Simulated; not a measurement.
# Geometry relaxation of ZnH₄C₄O₆ (part 1 of 3)

System: ZnH₄C₄O₆ (30 atoms in the cell).
Method: DFT PBE+D3(BJ), scalar-relativistic, plane waves, PAW, no spin polarisation.

The structure derives from an entry of the Crystallography Open Database.

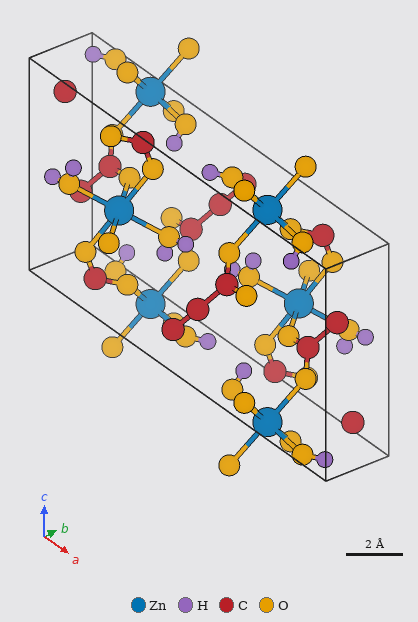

*The structure as given in the input (ball-and-stick view of the cell 2 times as large as that of the calculation, set on its symmetry axes, seen slightly off an axis; bonded neighbours outside the cell are drawn too). An atom can appear more than once, as a periodic image.*

### Input
```yaml
crystal:
  lattice:
    - [6.6225, -3.6115, 0.0]
    - [6.6225, 3.6115, 0.0]
    - [-4.1278035292, 0.0, 6.4395992907]
  atoms:
    - { symbol: Zn, position: [0.0, 0.5, 0.5] }
    - { symbol: Zn, position: [0.5, 0.0, 0.0] }
    - { symbol: H, position: [0.864, 0.218, 0.46] }
    - { symbol: H, position: [0.782, 0.136, 0.04] }
    - { symbol: H, position: [0.136, 0.782, 0.54] }
    - { symbol: H, position: [0.218, 0.864, 0.96] }
    - { symbol: H, position: [0.058, 0.208, 0.605] }
    - { symbol: H, position: [0.792, 0.942, 0.895] }
    - { symbol: H, position: [0.942, 0.792, 0.395] }
    - { symbol: H, position: [0.208, 0.058, 0.105] }
    - { symbol: C, position: [0.7588, 0.5238, 0.0557] }
    - { symbol: C, position: [0.4762, 0.2412, 0.4443] }
    - { symbol: C, position: [0.2412, 0.4762, 0.9443] }
    - { symbol: C, position: [0.5238, 0.7588, 0.5557] }
    - { symbol: C, position: [0.6664, 0.4166, 0.8386] }
    - { symbol: C, position: [0.5834, 0.3336, 0.6614] }
    - { symbol: C, position: [0.3336, 0.5834, 0.1614] }
    - { symbol: C, position: [0.4166, 0.6664, 0.3386] }
    - { symbol: O, position: [0.745, 0.7118, 0.101] }
    - { symbol: O, position: [0.2882, 0.255, 0.399] }
    - { symbol: O, position: [0.255, 0.2882, 0.899] }
    - { symbol: O, position: [0.7118, 0.745, 0.601] }
    - { symbol: O, position: [0.8433, 0.4145, 0.1802] }
    - { symbol: O, position: [0.5855, 0.1567, 0.3198] }
    - { symbol: O, position: [0.1567, 0.5855, 0.8198] }
    - { symbol: O, position: [0.4145, 0.8433, 0.6802] }
    - { symbol: O, position: [0.9745, 0.2391, 0.4968] }
    - { symbol: O, position: [0.7609, 0.0255, 0.0032] }
    - { symbol: O, position: [0.0255, 0.7609, 0.5032] }
    - { symbol: O, position: [0.2391, 0.9745, 0.9968] }
basis:
  ecutwfc: 420
kpoints:
  mp_grid: { grid: [4, 4, 4] }
hamiltonian:
  xc: pbe
  dispersion: d3bj
scf:
  occupations: { method: gaussian, width: 0.1 }
output:
  forces: true
  stress: true
  eigenvalues: true
relax:
  adjacent_minimum: "off"
  f_tol: 0.05
  max_steps: 70
  cell: { stress_tol: 0.5 }
```

Run on 4 threads of Intel Xeon @ 2.50GHz (Skylake/Cascade Lake), 189 GiB of memory available, shared host.

Command:
```bash
dft run input.yaml --threads 4 --pin off --max-ram 9216MiB --backend cpu --events-out ev --progress --plain --runs-dir out
```

### What the program printed
```
Engine: dft, x86_64-unknown-linux-gnu
Pseudopotentials: kind: paw
Pseudopotential: Zn, paw, valence charge 12, recommended cutoff 420 eV (normal), Zn.paw
Pseudopotential: H, paw, valence charge 1, recommended cutoff 420 eV (normal), H.paw
Pseudopotential: C, paw, valence charge 4, recommended cutoff 420 eV (normal), C.paw
Pseudopotential: O, paw, valence charge 6, recommended cutoff 420 eV (normal), O.paw
Functional definition: PBE
  parameter kappa = 0.804
  parameter beta = 0.06672455060314922
  exchange = pbe_x(kappa = kappa, mu = beta*pi^2/3)
  correlation = pbe_c(beta = beta)
Crystal: 30 atoms, lattice volume = 308.034 Å³
Basis set: ecut = 420 eV, 6041 PW (Γ), exchange–correlation on 108×108×108 points (8 copies of the dense FFT grid, shifted against one another)
Bands: 98, of which v1, the nominal top of the filled ones, is band 68 counted from 1 (67 counted from 0)
Symmetry: 4 space group operations
Space group: C2/c (ITA 15), of the structure as read, at distance tolerance 6.8e-5 Å
k-points: 24 of 64
Non-local potential: Zn, projectors of the file, l = 0: 2, l = 1: 2, l = 2: 3, l = 3: 1
Non-local potential: H, projectors of the file, l = 0: 2, l = 1: 1
Non-local potential: C, projectors of the file, l = 0: 2, l = 1: 2, l = 2: 1
Non-local potential: O, projectors of the file, l = 0: 2, l = 1: 2, l = 2: 1
PAW form: soft (Blöchl's): semilocal exchange-correlation on the pseudo side does not see the compensation charge
PAW one-centre angular grid: Zn, 590 points (default); XC on 64 Gauss nodes
PAW one-centre angular grid: H, 110 points (default); XC on 64 Gauss nodes
PAW one-centre angular grid: C, 110 points (default); XC on 64 Gauss nodes
PAW one-centre angular grid: O, 110 points (default); XC on 64 Gauss nodes
Initial density: superposition of atomic densities (neutral atoms: chi_scale 0, normalization atom), corrected by the library's trained network
Initial wavefunctions: pseudopotential atomic-orbital guess
Functional: x = pbe(κ = 0.804, μ = 0.2195149727645171), c = pbe(β = 0.06672455060314922)
SCF iter   1: F=—  HF=-15572.024696 eV  |F-HF|=—  |Δ(HF+E_count)|=         —  Δρ=7.68e-3  dr2=3.15e-1  ethr=1.77e-3  ⟨swp⟩=5.9  Hψ=10252  notcnv=0  defer=127
preconditioner: auto → Resta (q_TF=auto, 2.381 Å⁻¹)  ε∞=3.2  [insulator: Δε(μ)=3.750 eV  Ē_g=16.454 eV  σ=0.100 eV  W_gap=1.00  n_scr=60 (ndim 8)  ℏωp=24.7 eV  f_vac=0.173  D(μ)=0.00/eV (n_scr^D=0)  ε∞_Penn≈3.2]
SCF iter   2: F=—  HF=-15571.936695 eV  |F-HF|=—  |Δ(HF+E_count)|=   8.80e-2  Δρ=3.88e-3  dr2=4.14e-2  ethr=2.31e-4  ⟨swp⟩=2.8  Hψ=4035  notcnv=0  defer=610
SCF iter   3: F=—  HF=-15571.926783 eV  |F-HF|=—  |Δ(HF+E_count)|=   9.91e-3  Δρ=1.57e-3  dr2=1.18e-2  ethr=3.04e-5  ⟨swp⟩=2.0  Hψ=3016  notcnv=0  defer=610
SCF iter   4: F=—  HF=-15571.926094 eV  |F-HF|=—  |Δ(HF+E_count)|=   6.88e-4  Δρ=6.29e-4  dr2=1.30e-3  ethr=8.67e-6  ⟨swp⟩=2.0  Hψ=2842  notcnv=0  defer=610
SCF iter   5: F=—  HF=-15571.926460 eV  |F-HF|=—  |Δ(HF+E_count)|=   3.66e-4  Δρ=3.44e-4  dr2=3.21e-4  ethr=9.53e-7  ⟨swp⟩=2.0  Hψ=3265  notcnv=0  defer=610
SCF iter   6: F=—  HF=-15571.926494 eV  |F-HF|=—  |Δ(HF+E_count)|=   3.35e-5  Δρ=1.64e-4  dr2=6.88e-5  ethr=2.36e-7  ⟨swp⟩=2.0  Hψ=3221  notcnv=0  defer=610
SCF iter   7: F=—  HF=-15571.926348 eV  |F-HF|=—  |Δ(HF+E_count)|=   1.45e-4  Δρ=3.41e-5  dr2=3.80e-6  ethr=5.06e-8  ⟨swp⟩=2.0  Hψ=2833  notcnv=0  defer=610
SCF iter   8: F=—  HF=-15571.926353 eV  |F-HF|=—  |Δ(HF+E_count)|=   4.53e-6  Δρ=8.77e-6  dr2=2.68e-7  ethr=2.79e-9  ⟨swp⟩=2.0  Hψ=3108  notcnv=0  defer=610
SCF iter   9: F=-15571.926353 eV  HF=-15571.926353 eV  |F-HF|=8.36e-9  |Δ(HF+E_count)|=   3.60e-7  Δρ=4.67e-6  dr2=4.26e-8  ethr=7.35e-11  ⟨swp⟩=14.5  Hψ=14668  notcnv=0
SCF 1 converged in 9 iterations: F = -15571.926353 eV  dr2 = 4.26e-8
  greatest PAW one-centre occupation: 0.995 electrons in one spin orbital (limit 2), on the Zn atom at site 0 (counted from 0), in its partial waves of l = 2
relax step   1: F+E_penalty+E_count = -15571.92635314 eV  Δ(F+E_penalty+E_count) = +0.000e0 eV  max|allowed force component| = 1.156e1 eV/Å  Δτ_max = 0.0000 Å  P = +16.806 GPa  Ω = 308.034 Å³  (9 SCF iters, dr2 threshold 1.00e-7 eV, accepted)
Crystal: 30 atoms, lattice volume = 313.756 Å³
Basis set: ecut = 420 eV, 6141 PW (Γ), exchange–correlation on 108×108×108 points (8 copies of the dense FFT grid, shifted against one another)
Initial density: handed on by an earlier stage of this run
Initial wavefunctions: those handed on with the density
iter 1 solved again at ethr=2.25e-3 eV; its pass at ethr=3.10e-3 eV (dr2=3.06e0 eV) is discarded
SCF iter   1: F=—  HF=-15579.402336 eV  |F-HF|=—  |Δ(HF+E_count)|=         —  Δρ=4.11e-2  dr2=3.17e0  ethr=2.25e-3  ⟨swp⟩=4.4  Hψ=11031  notcnv=0
preconditioner: auto → Resta (q_TF=auto, 2.373 Å⁻¹)  ε∞=3.4  [insulator: Δε(μ)=3.760 eV  Ē_g=15.834 eV  σ=0.100 eV  W_gap=1.00  n_scr=60 (ndim 8)  ℏωp=24.4 eV  f_vac=0.168  D(μ)=0.00/eV (n_scr^D=0)  ε∞_Penn≈3.4]
SCF iter   2: F=—  HF=-15578.654881 eV  |F-HF|=—  |Δ(HF+E_count)|=   7.47e-1  Δρ=1.26e-2  dr2=1.71e-1  ethr=2.25e-3  ⟨swp⟩=4.3  Hψ=5086  notcnv=0  defer=54
SCF iter   3: F=—  HF=-15578.644929 eV  |F-HF|=—  |Δ(HF+E_count)|=   9.95e-3  Δρ=5.83e-3  dr2=3.70e-2  ethr=1.26e-4  ⟨swp⟩=2.0  Hψ=3369  notcnv=0  defer=103
SCF iter   4: F=—  HF=-15578.649294 eV  |F-HF|=—  |Δ(HF+E_count)|=   4.36e-3  Δρ=9.06e-4  dr2=2.62e-3  ethr=2.72e-5  ⟨swp⟩=2.0  Hψ=3121  notcnv=0  defer=103
SCF iter   5: F=—  HF=-15578.648975 eV  |F-HF|=—  |Δ(HF+E_count)|=   3.18e-4  Δρ=4.82e-4  dr2=6.36e-4  ethr=1.93e-6  ⟨swp⟩=2.0  Hψ=3365  notcnv=0  defer=103
SCF iter   6: F=—  HF=-15578.649049 eV  |F-HF|=—  |Δ(HF+E_count)|=   7.31e-5  Δρ=2.44e-4  dr2=1.70e-4  ethr=4.68e-7  ⟨swp⟩=2.0  Hψ=2821  notcnv=0  defer=116
SCF iter   7: F=—  HF=-15578.649066 eV  |F-HF|=—  |Δ(HF+E_count)|=   1.73e-5  Δρ=7.25e-5  dr2=1.74e-5  ethr=1.25e-7  ⟨swp⟩=2.0  Hψ=3361  notcnv=0  defer=116
SCF iter   8: F=-15578.649076 eV  HF=-15578.649075 eV  |F-HF|=1.31e-6  |Δ(HF+E_count)|=   9.07e-6  Δρ=1.77e-5  dr2=1.02e-6  ethr=2.21e-9  ⟨swp⟩=14.1  Hψ=14754  notcnv=0
SCF 2 converged in 8 iterations: F = -15578.649076 eV  dr2 = 1.02e-6
[... from here on the iterations of each SCF are left out, up to the last one ...]
relax step   2: F+E_penalty+E_count = -15578.64907634 eV  Δ(F+E_penalty+E_count) = -6.723e0 eV  max|allowed force component| = 1.294e0 eV/Å  Δτ_max = 0.1534 Å  P = +1.714 GPa  Ω = 313.756 Å³  energy of the carried Pulay correction = -2.615e-2 eV  (8 SCF iters, dr2 threshold 3.00e-6 eV, accepted)
Crystal: 30 atoms, lattice volume = 311.260 Å³
Basis set: ecut = 420 eV, 6071 PW (Γ), exchange–correlation on 108×108×108 points (8 copies of the dense FFT grid, shifted against one another)
preconditioner: auto → Resta (q_TF=auto, 2.377 Å⁻¹)  ε∞=3.4  [insulator: Δε(μ)=3.798 eV  Ē_g=15.850 eV  σ=0.100 eV  W_gap=1.00  n_scr=60 (ndim 8)  ℏωp=24.5 eV  f_vac=0.145  D(μ)=0.00/eV (n_scr^D=0)  ε∞_Penn≈3.4]
SCF 3 converged in 8 iterations: F = -15578.811243 eV  dr2 = 4.40e-7
relax step   3: F+E_penalty+E_count = -15578.81124309 eV  Δ(F+E_penalty+E_count) = -1.622e-1 eV  max|allowed force component| = 4.584e-1 eV/Å  Δτ_max = 0.1568 Å  P = -0.871 GPa  Ω = 311.260 Å³  energy of the carried Pulay correction = -1.480e-2 eV  (8 SCF iters, dr2 threshold 3.00e-6 eV, accepted)
Crystal: 30 atoms, lattice volume = 311.022 Å³
Basis set: ecut = 420 eV, 6087 PW (Γ), exchange–correlation on 108×108×108 points (8 copies of the dense FFT grid, shifted against one another)
preconditioner: auto → Resta (q_TF=auto, 2.377 Å⁻¹)  ε∞=3.4  [insulator: Δε(μ)=3.810 eV  Ē_g=15.952 eV  σ=0.100 eV  W_gap=1.00  n_scr=60 (ndim 8)  ℏωp=24.6 eV  f_vac=0.151  D(μ)=0.00/eV (n_scr^D=0)  ε∞_Penn≈3.4]
SCF 4 converged in 7 iterations: F = -15578.881389 eV  dr2 = 6.83e-7
relax step   4: F+E_penalty+E_count = -15578.88138864 eV  Δ(F+E_penalty+E_count) = -7.015e-2 eV  max|allowed force component| = 3.989e-1 eV/Å  Δτ_max = 0.0632 Å  P = +0.088 GPa  Ω = 311.022 Å³  energy of the carried Pulay correction = -1.371e-2 eV  (7 SCF iters, dr2 threshold 3.00e-6 eV, accepted)
Crystal: 30 atoms, lattice volume = 309.172 Å³
Basis set: ecut = 420 eV, 6061 PW (Γ), exchange–correlation on 108×108×108 points (8 copies of the dense FFT grid, shifted against one another)
preconditioner: auto → Resta (q_TF=auto, 2.379 Å⁻¹)  ε∞=3.4  [insulator: Δε(μ)=3.777 eV  Ē_g=15.957 eV  σ=0.100 eV  W_gap=1.00  n_scr=60 (ndim 8)  ℏωp=24.6 eV  f_vac=0.147  D(μ)=0.00/eV (n_scr^D=0)  ε∞_Penn≈3.4]
SCF 5 converged in 6 iterations: F = -15578.935661 eV  dr2 = 2.15e-6
relax step   5: F+E_penalty+E_count = -15578.93566136 eV  Δ(F+E_penalty+E_count) = -5.427e-2 eV  max|allowed force component| = 2.398e-1 eV/Å  Δτ_max = 0.0329 Å  P = +0.083 GPa  Ω = 309.172 Å³  energy of the carried Pulay correction = -5.239e-3 eV  (6 SCF iters, dr2 threshold 3.00e-6 eV, accepted)
Crystal: 30 atoms, lattice volume = 310.067 Å³
Basis set: ecut = 420 eV, 6073 PW (Γ), exchange–correlation on 108×108×108 points (8 copies of the dense FFT grid, shifted against one another)
preconditioner: auto → Resta (q_TF=auto, 2.378 Å⁻¹)  ε∞=3.4  [insulator: Δε(μ)=3.767 eV  Ē_g=15.942 eV  σ=0.100 eV  W_gap=1.00  n_scr=60 (ndim 8)  ℏωp=24.6 eV  f_vac=0.151  D(μ)=0.00/eV (n_scr^D=0)  ε∞_Penn≈3.4]
SCF 6 converged in 6 iterations: F = -15578.952456 eV  dr2 = 5.15e-7
relax step   6: F+E_penalty+E_count = -15578.95245589 eV  Δ(F+E_penalty+E_count) = -1.679e-2 eV  max|allowed force component| = 1.364e-1 eV/Å  Δτ_max = 0.0229 Å  P = -0.093 GPa  Ω = 310.067 Å³  energy of the carried Pulay correction = -9.343e-3 eV  (6 SCF iters, dr2 threshold 3.00e-6 eV, accepted)
Crystal: 30 atoms, lattice volume = 307.024 Å³
Basis set: ecut = 420 eV, 5997 PW (Γ), exchange–correlation on 108×108×108 points (8 copies of the dense FFT grid, shifted against one another)
preconditioner: auto → Resta (q_TF=auto, 2.382 Å⁻¹)  ε∞=3.4  [insulator: Δε(μ)=3.724 eV  Ē_g=15.995 eV  σ=0.100 eV  W_gap=1.00  n_scr=64 (ndim 8)  ℏωp=24.7 eV  f_vac=0.147  D(μ)=0.00/eV (n_scr^D=0)  ε∞_Penn≈3.4]
SCF 7 converged in 8 iterations: F = -15578.993820 eV  dr2 = 5.47e-7
relax step   7: F+E_penalty+E_count = -15578.99382006 eV  Δ(F+E_penalty+E_count) = -4.136e-2 eV  max|allowed force component| = 8.958e-2 eV/Å  Δτ_max = 0.0394 Å  P = +0.158 GPa  Ω = 307.024 Å³  energy of the carried Pulay correction = +4.666e-3 eV  (8 SCF iters, dr2 threshold 1.16e-6 eV, accepted)
Crystal: 30 atoms, lattice volume = 308.464 Å³
Basis set: ecut = 420 eV, 6013 PW (Γ), exchange–correlation on 108×108×108 points (8 copies of the dense FFT grid, shifted against one another)
preconditioner: auto → Resta (q_TF=auto, 2.380 Å⁻¹)  ε∞=3.4  [insulator: Δε(μ)=3.736 eV  Ē_g=15.970 eV  σ=0.100 eV  W_gap=1.00  n_scr=64 (ndim 8)  ℏωp=24.7 eV  f_vac=0.152  D(μ)=0.00/eV (n_scr^D=0)  ε∞_Penn≈3.4]
SCF 8 converged in 7 iterations: F = -15578.995634 eV  dr2 = 1.47e-7
relax step   8: F+E_penalty+E_count = -15578.99563376 eV  Δ(F+E_penalty+E_count) = -1.814e-3 eV  max|allowed force component| = 8.736e-2 eV/Å  Δτ_max = 0.0251 Å  P = -0.058 GPa  Ω = 308.464 Å³  energy of the carried Pulay correction = -1.983e-3 eV  (7 SCF iters, dr2 threshold 5.02e-7 eV, accepted)
Crystal: 30 atoms, lattice volume = 308.721 Å³
Basis set: ecut = 420 eV, 6029 PW (Γ), exchange–correlation on 108×108×108 points (8 copies of the dense FFT grid, shifted against one another)
preconditioner: auto → Resta (q_TF=auto, 2.380 Å⁻¹)  ε∞=3.4  [insulator: Δε(μ)=3.751 eV  Ē_g=15.979 eV  σ=0.100 eV  W_gap=1.00  n_scr=64 (ndim 8)  ℏωp=24.6 eV  f_vac=0.151  D(μ)=0.00/eV (n_scr^D=0)  ε∞_Penn≈3.4]
SCF 9 converged in 7 iterations: F = -15578.997386 eV  dr2 = 9.73e-8
relax step   9: F+E_penalty+E_count = -15578.99738606 eV  Δ(F+E_penalty+E_count) = -1.752e-3 eV  max|allowed force component| = 3.475e-2 eV/Å  Δτ_max = 0.0110 Å  P = -0.036 GPa  Ω = 308.721 Å³  energy of the carried Pulay correction = -3.165e-3 eV  (7 SCF iters, dr2 threshold 4.77e-7 eV, accepted)
Initial wavefunctions: pseudopotential atomic-orbital guess (no wavefunctions were taken with the density)
iter 1 solved again at ethr=1.80e-7 eV; its pass at ethr=3.10e-3 eV (dr2=2.45e-4 eV) is discarded
SCF iter   1: F=—  HF=-15579.006196 eV  |F-HF|=—  |Δ(HF+E_count)|=         —  Δρ=2.75e-4  dr2=1.96e-5  ethr=1.80e-7  ⟨swp⟩=4.0  Hψ=17100  notcnv=0
preconditioner: auto → Resta (q_TF=auto, 2.380 Å⁻¹)  ε∞=3.4  [insulator: Δε(μ)=3.750 eV  Ē_g=15.978 eV  σ=0.100 eV  W_gap=1.00  n_scr=64 (ndim 8)  ℏωp=24.6 eV  f_vac=0.151  D(μ)=0.00/eV (n_scr^D=0)  ε∞_Penn≈3.4]
SCF iter   2: F=—  HF=-15579.008487 eV  |F-HF|=—  |Δ(HF+E_count)|=   2.29e-3  Δρ=1.41e-4  dr2=5.18e-6  ethr=1.44e-8  ⟨swp⟩=2.7  Hψ=4030  notcnv=0
SCF iter   3: F=—  HF=-15579.009333 eV  |F-HF|=—  |Δ(HF+E_count)|=   8.45e-4  Δρ=2.17e-5  dr2=9.64e-7  ethr=3.81e-9  ⟨swp⟩=2.0  Hψ=3984  notcnv=0
SCF iter   4: F=-15579.009335 eV  HF=-15579.009334 eV  |F-HF|=2.00e-8  |Δ(HF+E_count)|=   1.58e-6  Δρ=3.66e-6  dr2=2.32e-8  ethr=2.21e-11  ⟨swp⟩=7.5  Hψ=11608  notcnv=0
SCF 10 converged in 4 iterations: F = -15579.009335 eV  dr2 = 2.32e-8
relax step  10: F+E_penalty+E_count = -15579.00933451 eV  Δ(F+E_penalty+E_count) = -1.195e-2 eV  max|allowed force component| = 3.488e-2 eV/Å  Δτ_max = 0.0000 Å  P = -0.005 GPa  Ω = 308.721 Å³  stress off target by 2.39e-1 GPa  SCF on the basis re-selected at this cell (its energy is not comparable with the rows above)  (4 SCF iters)
```

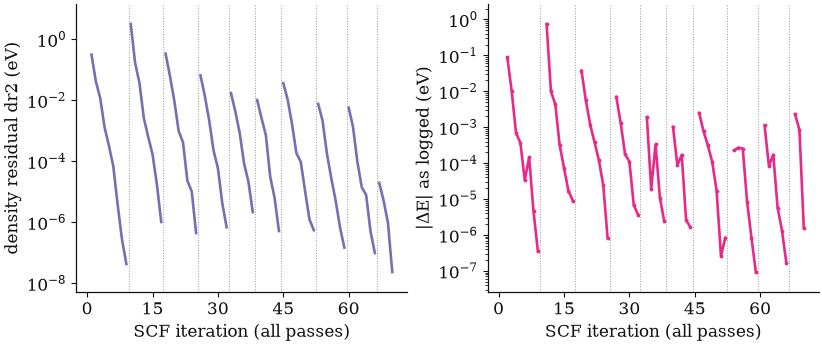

*Convergence of the self-consistent field: density residual dr2 and size of the energy change against the SCF iteration. The dotted lines part the SCF passes of the relaxation: geometry steps, rejected trials and re-solves on a re-selected basis.*

The 10 passes take 4 to 9 iterations each, 70 in all.

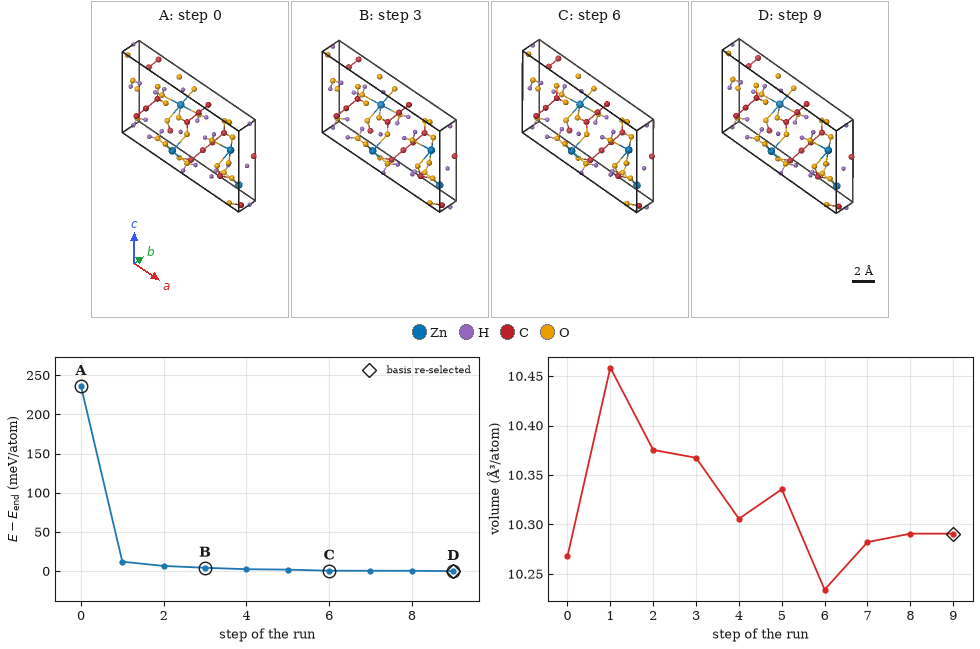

*Frames of the relaxation (ball-and-stick view of the cell 2 times as large as that of the calculation, set on its symmetry axes (origin shifted), seen slightly off an axis) above the curves, on which the letters mark them (the first geometry is step 0 here and step 1 in the log).*

Run time: the PBE+D3(BJ) cell relaxation behind this (30 atoms in its input) took 4.5 min of wall time on 4 threads of Intel Xeon at 2.5 GHz (Skylake/Cascade Lake). The machine was shared with other jobs. The program was a development build.
